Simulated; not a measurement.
# Ti2H2Pd: single points about a listed cell

How do energy, forces, pressure and gap of Ti2H2Pd change under further strains and shifts, swapped elements, distortions that keep the symmetry, other functionals? Each case is one self-consistent run.

Method: DFT PBE, scalar-relativistic, plane waves, PAW.

## 1. The structure to begin with

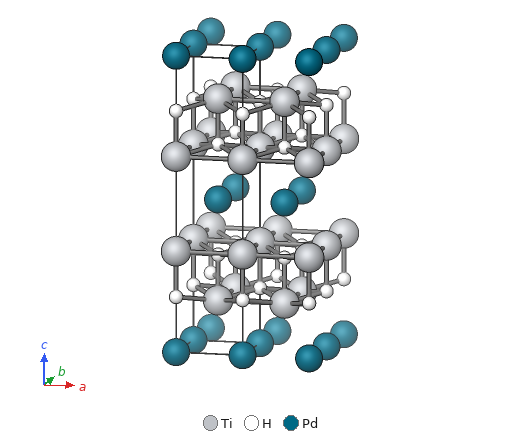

Start, viewed slightly off an axis; titanium light grey, hydrogen white, palladium blue. 2×2×1 cells are drawn. Atoms on the faces are drawn again on the opposite ones. The cell drawn here is the conventional one.

Coordinates:

```
Ti H Pd
1.0
    -1.42950    1.42950    6.26640
     1.42950   -1.42950    6.26640
     1.42950    1.42950   -6.26640
Ti H Pd
2 2 1
Direct
  0.65968 0.65968 0.00000
  0.34032 0.34032 0.00000
  0.18613 0.18613 0.00000
  0.81387 0.81387 0.00000
  0.00000 0.00000 0.00000
```

The structure comes from the Materials Project (structure only).

## 2. A distortion that keeps the symmetry

Against the listed cell: strain xx, yy, zz, yz, xz, xy = +1.5, +1.5, +10.5, +0.0, +0.0, +0.0 %; atoms moved by 0.10 Å root mean square, at most 0.12 Å.

input.yaml

```yaml
crystal:
  lattice:
    - [-1.4506831604, 1.4506831604, 6.9232495721]
    - [1.4506831604, -1.4506831604, 6.9232495721]
    - [1.4506831604, 1.4506831604, -6.9232495721]
  atoms:
    - { symbol: Ti, position: [0.6677790765, 0.6677790765, 0.0] }
    - { symbol: Ti, position: [0.3322209235, 0.3322209235, 0.0] }
    - { symbol: H, position: [0.1958025592, 0.1958025592, 0.0] }
    - { symbol: H, position: [0.8041974408, 0.8041974408, 0.0] }
    - { symbol: Pd, position: [0.0, 0.0, 0.0] }
basis:
  ecutwfc: 420
kpoints:
  mp_grid: { grid: [18, 18, 18] }
hamiltonian:
  xc: pbe
scf:
  occupations: { method: gaussian, width: 0.1 }
output:
  forces: true
  stress: true
  eigenvalues: true
```

What it wrote (excerpt; [...] marks lines left out):

```text
Warning: RAYON_NUM_THREADS=1 ignored (pool sized by the plan → 1); use --threads N
[...]
Pseudopotentials: kind: paw
Pseudopotential: Ti, paw, valence charge 12, recommended cutoff 420 eV (normal), Ti.paw
Pseudopotential: H, paw, valence charge 1, recommended cutoff 420 eV (normal), H.paw
Pseudopotential: Pd, paw, valence charge 18, recommended cutoff 420 eV (normal), Pd.paw
Functional definition: PBE
[...]
Crystal: 5 atoms, lattice volume = 58.279 Å³
Basis set: ecut = 420 eV, 1123 PW (Γ), FFT grids on a1+a3, a2+a3, a3, exchange–correlation on 40×40×100 points (8 copies of the dense FFT grid, shifted against one another)
Bands: 27, of which v1, the nominal top of the filled ones, is band 22 counted from 1 (21 counted from 0)
Symmetry: 16 space group operations
Space group: I4/mmm (ITA 139), of the structure as read, at distance tolerance 3.9e-5 Å
k-points: 480 of 5832
[...]
SCF iter   1: F=—  HF=-12005.802617 eV  |F-HF|=—  |Δ(HF+E_count)|=         —  Δρ=8.15e-3  dr2=8.36e-2  ethr=1.77e-3  ⟨swp⟩=4.0  Hψ=44536  notcnv=0
[...]
SCF iter   7: F=-12005.797311 eV  HF=-12005.797311 eV  |F-HF|=8.13e-9  |Δ(HF+E_count)|=   4.56e-8  Δρ=6.94e-6  dr2=2.98e-8  ethr=2.27e-10  ⟨swp⟩=4.3  Hψ=45437  notcnv=0
[...]
SCF converged after 7 iterations
Free energy (F): -12005.797311 eV
[...]
E sigma→0 (E₀):  -12005.786842 eV
Entropy (-TS):   -0.020940 eV (-4.188 meV/atom)
Fermi energy:    13.144939 eV
[...]
--- Forces (eV/Å), atoms counted from 1 ---
  atom   1  Ti     0.00000000     0.00000000    -0.90401600
  atom   2  Ti     0.00000000     0.00000000     0.90401600
  atom   3  H      0.00000000     0.00000000    -0.28281396
  atom   4  H      0.00000000     0.00000000     0.28281396
  atom   5  Pd    -0.00000000     0.00000000    -0.00000000
[...]
--- Stress (GPa, compression-positive) ---
      -12.130767      -0.000000      -0.000000
       -0.000000     -12.130767       0.000000
       -0.000000       0.000000     -14.700383
  P = ⅓ Tr σ = -12.9873 GPa (-129.873 kbar)
--- Band table (eV; the first three rows and the last of 480) ---
  k-point 0: bands = ["-70.8174", "-43.8537", "-43.8069", "-36.5902", "-36.4384", "-36.4384", "-20.2508", "-20.0126", "-19.9133", "-19.9133", "-19.8483", "-19.8483", "4.2406", "6.6420", "8.7705", "9.7042", "10.7700", "11.5926", "11.5926", "11.8309", "12.3860", "12.8225", "12.9797", [...]
[...]
```

It took 26 s on 1 thread of an Arm CPU, shared host; peak memory 0.75 GiB.

## 3. Another functional, on a distorted cell: PBEsol

What differs from the listed cell: strain xx, yy, zz, yz, xz, xy = +2.6, +2.6, +5.6, +0.0, +0.0, +0.0 %; atoms moved by 0.03 Å root mean square, at most 0.05 Å.

input.yaml

```yaml
crystal:
  lattice:
    - [-1.4665362932, 1.4665362932, 6.6167597035]
    - [1.4665362932, -1.4665362932, 6.6167597035]
    - [1.4665362932, 1.4665362932, -6.6167597035]
  atoms:
    - { symbol: Ti, position: [0.663398867, 0.663398867, 0.0] }
    - { symbol: Ti, position: [0.336601133, 0.336601133, 0.0] }
    - { symbol: H, position: [0.1854446804, 0.1854446804, 0.0] }
    - { symbol: H, position: [0.8145553196, 0.8145553196, 0.0] }
    - { symbol: Pd, position: [0.0, 0.0, 0.0] }
basis:
  ecutwfc: 420
kpoints:
  mp_grid: { grid: [18, 18, 18] }
hamiltonian:
  xc: pbesol
scf:
  occupations: { method: gaussian, width: 0.1 }
output:
  forces: true
  stress: true
  eigenvalues: true
```

What it wrote (excerpt; [...] marks lines left out):

```text
Warning: RAYON_NUM_THREADS=1 ignored (pool sized by the plan → 1); use --threads N
[...]
Pseudopotentials: kind: paw
Pseudopotential: Ti, paw, valence charge 12, recommended cutoff 420 eV (normal), Ti.paw
Pseudopotential: H, paw, valence charge 1, recommended cutoff 420 eV (normal), H.paw
Pseudopotential: Pd, paw, valence charge 18, recommended cutoff 420 eV (normal), Pd.paw
Functional definition: PBEsol
[...]
Crystal: 5 atoms, lattice volume = 56.923 Å³
Basis set: ecut = 420 eV, 1099 PW (Γ), FFT grids on a1+a3, a2+a3, a3, exchange–correlation on 40×40×96 points (8 copies of the dense FFT grid, shifted against one another)
Bands: 27, of which v1, the nominal top of the filled ones, is band 22 counted from 1 (21 counted from 0)
Symmetry: 16 space group operations
Space group: I4/mmm (ITA 139), of the structure as read, at distance tolerance 3.8e-5 Å
k-points: 480 of 5832
[...]
the search or the solves at the SCF's close seem to have found levels that the self-consistency loop had missed (the run counts 1). By its estimate they hold under 1e-12 electrons; where the run keeps them, the occupations were computed again with them
[...]
SCF converged after 7 iterations
Free energy (F): -11887.950147 eV
[...]
E sigma→0 (E₀):  -11887.939308 eV
Entropy (-TS):   -0.021678 eV (-4.336 meV/atom)
Fermi energy:    13.529280 eV
[...]
--- Forces (eV/Å), atoms counted from 1 ---
  atom   1  Ti     0.00000000     0.00000000    -0.31849019
  atom   2  Ti     0.00000000     0.00000000     0.31849019
  atom   3  H      0.00000000     0.00000000     0.08740021
  atom   4  H      0.00000000     0.00000000    -0.08740021
  atom   5  Pd    -0.00000000     0.00000000     0.00000000
[...]
--- Stress (GPa, compression-positive) ---
      -16.576429      -0.000000      -0.000000
       -0.000000     -16.576429       0.000000
       -0.000000       0.000000     -21.082297
  P = ⅓ Tr σ = -18.0784 GPa (-180.784 kbar)
--- Band table (eV; the first three rows and the last of 480) ---
[... band rows left out ...]
[...]
```

Run time: 34 s. Hardware: 1 thread of an Arm CPU, shared host; peak memory 0.72 GiB.

## 4. A distortion that keeps the symmetry

What differs from the listed cell: strain xx, yy, zz, yz, xz, xy = +4.0, +4.0, -5.0, +0.0, +0.0, +0.0 %; atoms moved by 0.06 Å root mean square, at most 0.07 Å.

input.yaml

```yaml
crystal:
  lattice:
    - [-1.4862204806, 1.4862204806, 5.9510795004]
    - [1.4862204806, -1.4862204806, 5.9510795004]
    - [1.4862204806, 1.4862204806, -5.9510795004]
  atoms:
    - { symbol: Ti, position: [0.6650253333, 0.6650253333, 0.0] }
    - { symbol: Ti, position: [0.3349746667, 0.3349746667, 0.0] }
    - { symbol: H, position: [0.1914886911, 0.1914886911, 0.0] }
    - { symbol: H, position: [0.8085113089, 0.8085113089, 0.0] }
    - { symbol: Pd, position: [0.0, 0.0, 0.0] }
basis:
  ecutwfc: 420
kpoints:
  mp_grid: { grid: [18, 18, 18] }
hamiltonian:
  xc: pbe
scf:
  occupations: { method: gaussian, width: 0.1 }
output:
  forces: true
  stress: true
  eigenvalues: true
  populations: true
```

What it wrote (excerpt; [...] marks lines left out):

```text
Warning: RAYON_NUM_THREADS=1 ignored (pool sized by the plan → 1); use --threads N
[...]
Pseudopotentials: kind: paw
Pseudopotential: Ti, paw, valence charge 12, recommended cutoff 420 eV (normal), Ti.paw
Pseudopotential: H, paw, valence charge 1, recommended cutoff 420 eV (normal), H.paw
Pseudopotential: Pd, paw, valence charge 18, recommended cutoff 420 eV (normal), Pd.paw
Functional definition: PBE
[...]
Crystal: 5 atoms, lattice volume = 52.580 Å³
Basis set: ecut = 420 eV, 1015 PW (Γ), FFT grids on a1+a3, a2+a3, a3, exchange–correlation on 40×40×90 points (8 copies of the dense FFT grid, shifted against one another)
Bands: 27, of which v1, the nominal top of the filled ones, is band 22 counted from 1 (21 counted from 0)
Symmetry: 16 space group operations
Space group: I4/mmm (ITA 139), of the structure as read, at distance tolerance 3.7e-5 Å
k-points: 480 of 5832
[...]
SCF converged after 7 iterations
Free energy (F): -12005.938728 eV
[...]
E sigma→0 (E₀):  -12005.929069 eV
Entropy (-TS):   -0.019318 eV (-3.864 meV/atom)
Fermi energy:    15.302355 eV
[...]
--- Forces (eV/Å), atoms counted from 1 ---
  atom   1  Ti    -0.00000000    -0.00000000    -1.77367129
  atom   2  Ti    -0.00000000     0.00000000     1.77367129
  atom   3  H     -0.00000000     0.00000000    -1.50583547
  atom   4  H      0.00000000    -0.00000000     1.50583547
  atom   5  Pd    -0.00000000     0.00000000     0.00000000
[...]
--- Stress (GPa, compression-positive) ---
       -8.360446       0.000000       0.000000
        0.000000      -8.360446       0.000000
        0.000000       0.000000      14.600040
  P = ⅓ Tr σ = -0.7070 GPa (-7.070 kbar)
--- Band table (eV; the first three rows and the last of 480) ---
[... band rows left out ...]
[...]
--- Löwdin populations: 5 sites ---
  site symbol       q [e]
     0     Ti     11.8627
     1     Ti     11.8627
     2      H      1.2280
     3      H      1.2280
     4     Pd     17.2872
  spilling = 0.012079 (of n_electrons = 44.000000)
```

It took 30 s on 1 thread of an Arm CPU, shared host; peak memory 0.69 GiB.

Site by site:

```csv
atom,Löwdin electrons
Ti1,11.86
Ti2,11.86
H3,1.23
H4,1.23
Pd5,17.29
```

The Löwdin counts miss 0.53 of the 44 electrons, which the atomic orbitals do not span, so they are no charges.

## 5. A change within the space group

Against the listed cell: strain xx, yy, zz, yz, xz, xy = +1.8, +1.8, +0.3, +0.0, +0.0, +0.0 %; atoms moved by 0.06 Å root mean square, at most 0.08 Å.

input.yaml

```yaml
crystal:
  lattice:
    - [-1.4553862088, 1.4553862088, 6.2858935195]
    - [1.4553862088, -1.4553862088, 6.2858935195]
    - [1.4553862088, 1.4553862088, -6.2858935195]
  atoms:
    - { symbol: Ti, position: [0.6552961746, 0.6552961746, 0.0] }
    - { symbol: Ti, position: [0.3447038254, 0.3447038254, 0.0] }
    - { symbol: H, position: [0.1923051012, 0.1923051012, 0.0] }
    - { symbol: H, position: [0.8076948988, 0.8076948988, 0.0] }
    - { symbol: Pd, position: [0.0, 0.0, 0.0] }
basis:
  ecutwfc: 420
kpoints:
  mp_grid: { grid: [18, 18, 18] }
hamiltonian:
  xc: pbe
scf:
  occupations: { method: gaussian, width: 0.1 }
output:
  forces: true
  stress: true
  eigenvalues: true
```

What it wrote (excerpt; [...] marks lines left out):

```text
Warning: RAYON_NUM_THREADS=1 ignored (pool sized by the plan → 1); use --threads N
[...]
Pseudopotentials: kind: paw
Pseudopotential: Ti, paw, valence charge 12, recommended cutoff 420 eV (normal), Ti.paw
Pseudopotential: H, paw, valence charge 1, recommended cutoff 420 eV (normal), H.paw
Pseudopotential: Pd, paw, valence charge 18, recommended cutoff 420 eV (normal), Pd.paw
Functional definition: PBE
[...]
Crystal: 5 atoms, lattice volume = 53.258 Å³
Basis set: ecut = 420 eV, 1025 PW (Γ), FFT grids on a1+a3, a2+a3, a3, exchange–correlation on 40×40×90 points (8 copies of the dense FFT grid, shifted against one another)
Bands: 27, of which v1, the nominal top of the filled ones, is band 22 counted from 1 (21 counted from 0)
Symmetry: 16 space group operations
Space group: I4/mmm (ITA 139), of the structure as read, at distance tolerance 3.8e-5 Å
k-points: 480 of 5832
[...]
SCF iter   6: F=-12006.257836 eV  HF=-12006.257836 eV  |F-HF|=1.56e-9  |Δ(HF+E_count)|=   1.01e-7  Δρ=9.72e-6  dr2=3.42e-8  ethr=2.27e-10  ⟨swp⟩=5.8  Hψ=51130  notcnv=0
[...]
SCF converged after 6 iterations
Free energy (F): -12006.257836 eV
[...]
E sigma→0 (E₀):  -12006.246835 eV
Entropy (-TS):   -0.022002 eV (-4.400 meV/atom)
Fermi energy:    14.946029 eV
[...]
--- Forces (eV/Å), atoms counted from 1 ---
  atom   1  Ti     0.00000000    -0.00000000     0.32793387
  atom   2  Ti    -0.00000000    -0.00000000    -0.32793387
  atom   3  H     -0.00000000     0.00000000    -0.24906560
  atom   4  H      0.00000000     0.00000000     0.24906560
  atom   5  Pd     0.00000000     0.00000000     0.00000000
[...]
--- Stress (GPa, compression-positive) ---
       -7.816982       0.000000       0.000000
        0.000000      -7.816982      -0.000000
        0.000000      -0.000000      -2.302193
  P = ⅓ Tr σ = -5.9787 GPa (-59.787 kbar)
--- Band table (eV; the first three rows and the last of 480) ---
[... band rows left out ...]
[...]
```

Wall time 23 s (1 thread of an Arm CPU, shared host); peak memory 0.72 GiB.

## 6. One element swapped, cell strained: Pd → Ni, first probe

The change: Ni takes all sites of Pd, and lengths are scaled by 0.983 as a first guess of the size; strain xx, yy, zz, yz, xz, xy = -0.6, -0.6, -0.6, +0.0, +0.0, +0.0 %.

input.yaml

```yaml
crystal:
  lattice:
    - [-1.3965158319, 1.3965158319, 6.1218230399]
    - [1.3965158319, -1.3965158319, 6.1218230399]
    - [1.3965158319, 1.3965158319, -6.1218230399]
  atoms:
    - { symbol: Ti, position: [0.659677, 0.659677, 0.0] }
    - { symbol: Ti, position: [0.340323, 0.340323, 0.0] }
    - { symbol: H, position: [0.186132, 0.186132, 0.0] }
    - { symbol: H, position: [0.813868, 0.813868, 0.0] }
    - { symbol: Ni, position: [0.0, 0.0, 0.0], spin: 2.0 }
basis:
  ecutwfc: 420
kpoints:
  mp_grid: { grid: [8, 8, 8] }
hamiltonian:
  xc: pbe
scf:
  occupations: { method: gaussian, width: 0.1 }
  lower_state_search: "off"
output:
  forces: true
  stress: true
  eigenvalues: true
  populations: true
magnetization:
  spin_polarized: true
```

What it wrote (excerpt; [...] marks lines left out):

```text
[...]
SCF converged after 20 iterations
Magnetization: -0.0001 μB (22.0000 up, 22.0000 down)
Absolute magnetization: 0.0001 μB (∫|ρ↑−ρ↓|, with the PAW one-centre terms)
Spin contamination: 0.0000 ħ² per cell (⟨S²⟩ above its minimum at these occupations)
Per-site moments (μB) at R_I (Å): [(-2.163502152909961e-5, 0.7787422634848075), (-2.1635021529106235e-5, 0.7787422634848072), (-5.10489953963839e-7, 0.7787422634848072), (-5.104899539771285e-7, 0.7787422634848075), (3.5891426511346955e-6, 0.9400604120017)]
Free energy (F): -10872.557351 eV
[...]
E sigma→0 (E₀):  -10872.547118 eV
Entropy (-TS):   -0.020467 eV (-4.093 meV/atom)
Fermi energy:    14.484668 eV
[...]
--- Forces (eV/Å), atoms counted from 1 ---
  atom   1  Ti    -0.00000000     0.00000000    -1.18938305
  atom   2  Ti     0.00000000    -0.00000000     1.18938305
  atom   3  H      0.00000000    -0.00000000    -0.28491330
  atom   4  H      0.00000000    -0.00000000     0.28491330
  atom   5  Ni    -0.00000000    -0.00000000     0.00000000
[...]
--- Stress (GPa, compression-positive) ---
       -1.029730       0.000000       0.000000
        0.000000      -1.029730       0.000000
        0.000000       0.000000      -3.090540
  P = ⅓ Tr σ = -1.7167 GPa (-17.167 kbar)
--- Band table (eV; the first three rows and the last of 118) ---
[...]
--- Löwdin populations: 5 sites ---
  site symbol       q [e]    m [muB]
     0     Ti     11.7145    -0.0000
     1     Ti     11.7145    -0.0000
     2      H      1.2002     0.0000
     3      H      1.2002     0.0000
     4     Ni     17.7491     0.0000
  spilling = 0.009578 (of n_electrons = 44.000000)
```

It took 16 s on 1 thread of an Arm CPU, shared host; peak memory 0.4 GiB.

Per atom:

| atom | Löwdin electrons |
| --- | --- |
| Ti1 | 11.71 |
| Ti2 | 11.71 |
| H3 | 1.20 |
| H4 | 1.20 |
| Ni5 | 17.75 |

The Löwdin counts miss 0.42 of the 44 electrons, which the atomic orbitals do not span, so they are no charges.

## 7. One element swapped, cell strained: Pd → Ni

Edit input.yaml of step 6 so:

```diff
@@ -10,3 +10,3 @@
     - { symbol: H, position: [0.813868, 0.813868, 0.0] }
-    - { symbol: Ni, position: [0.0, 0.0, 0.0], spin: 2.0 }
+    - { symbol: Ni, position: [0.0, 0.0, 0.0] }
 basis:
@@ -14,3 +14,3 @@
 kpoints:
-  mp_grid: { grid: [8, 8, 8] }
+  mp_grid: { grid: [18, 18, 18] }
 hamiltonian:
@@ -19,3 +19,2 @@
   occupations: { method: gaussian, width: 0.1 }
-  lower_state_search: "off"
 output:
@@ -25,3 +24 @@
   populations: true
-magnetization:
-  spin_polarized: true
```

What it wrote (excerpt; [...] marks lines left out):

```text
Warning: RAYON_NUM_THREADS=1 ignored (pool sized by the plan → 1); use --threads N
[...]
Pseudopotentials: kind: paw
Pseudopotential: Ti, paw, valence charge 12, recommended cutoff 420 eV (normal), Ti.paw
Pseudopotential: H, paw, valence charge 1, recommended cutoff 420 eV (normal), H.paw
Pseudopotential: Ni, paw, valence charge 18, recommended cutoff 420 eV (normal), Ni.paw
Functional definition: PBE
[...]
Crystal: 5 atoms, lattice volume = 47.756 Å³
Basis set: ecut = 420 eV, 945 PW (Γ), FFT grids on a1+a3, a2+a3, a3, exchange–correlation on 40×40×90 points (8 copies of the dense FFT grid, shifted against one another)
Bands: 27, of which v1, the nominal top of the filled ones, is band 22 counted from 1 (21 counted from 0)
Symmetry: 16 space group operations
Space group: I4/mmm (ITA 139), of the structure as read, at distance tolerance 3.6e-5 Å
k-points: 480 of 5832
[...]
SCF converged after 7 iterations
Free energy (F): -10872.563389 eV
[...]
E sigma→0 (E₀):  -10872.553488 eV
Entropy (-TS):   -0.019802 eV (-3.960 meV/atom)
Fermi energy:    14.441455 eV
[...]
--- Forces (eV/Å), atoms counted from 1 ---
  atom   1  Ti     0.00000000     0.00000000    -1.18887260
  atom   2  Ti     0.00000000    -0.00000000     1.18887260
  atom   3  H      0.00000000     0.00000000    -0.28224100
  atom   4  H      0.00000000     0.00000000     0.28224100
  atom   5  Ni    -0.00000000    -0.00000000     0.00000000
[...]
--- Stress (GPa, compression-positive) ---
       -1.068321       0.000000       0.000000
        0.000000      -1.068321       0.000000
        0.000000       0.000000      -3.113406
  P = ⅓ Tr σ = -1.7500 GPa (-17.500 kbar)
--- Band table (eV; the first three rows and the last of 480) ---
[... band rows left out ...]
[...]
--- Löwdin populations: 5 sites ---
  site symbol       q [e]
     0     Ti     11.7140
     1     Ti     11.7140
     2      H      1.2001
     3      H      1.2001
     4     Ni     17.7496
  spilling = 0.009597 (of n_electrons = 44.000000)
```

It took 34 s on 1 thread of an Arm CPU, shared host; peak memory 0.7 GiB.

Site by site:

```
atom  Löwdin electrons
 Ti1             11.71
 Ti2             11.71
  H3              1.20
  H4              1.20
 Ni5             17.75
```

The Löwdin counts miss 0.42 of the 44 electrons, which the atomic orbitals do not span, so they are no charges.

## 8. Summary of results

| step | case | energy (meV/atom) | pressure (GPa) | largest force (eV/Å) | gap on the mesh (eV) |
| --- | --- | --- | --- | --- | --- |
|  | listed cell, run earlier | 0 | -0.9 | 0.02 | 0.00 |
| 2 | a distortion that keeps the symmetry | +111.0 | -13.0 | 0.90 | 0.00 |
| 3 | another functional, on a distorted cell: PBEsol | n/a | -18.1 | 0.32 | 0.00 |
| 4 | a distortion that keeps the symmetry | +82.6 | -0.7 | 1.77 | 0.00 |
| 5 | a change within the space group | +19.0 | -6.0 | 0.33 | 0.00 |
| 7 | one element swapped, cell strained: Pd → Ni | n/a | -1.8 | 1.19 | 0.00 |

Energies are counted from the listed cell, with the smearing taken to zero. Other atoms or functionals have another zero of energy (n/a). A gap of 0.00 means none on the mesh at this level.

At the listed geometry the pressure is -0.9 GPa and the largest force 0.02 eV/Å: close to this functional's equilibrium. The comparable points lie above the listed cell. The costliest is step 2, at 111 meV/atom. Among the distorted cells of the listed formula and level the largest force, 1.77 eV/Å, comes in step 4, shared by 2 atoms. The distorted cells of the listed formula and level show no gap on the mesh. Spin polarisation is off in the runs that give these values; a magnetic solution could lie lower.
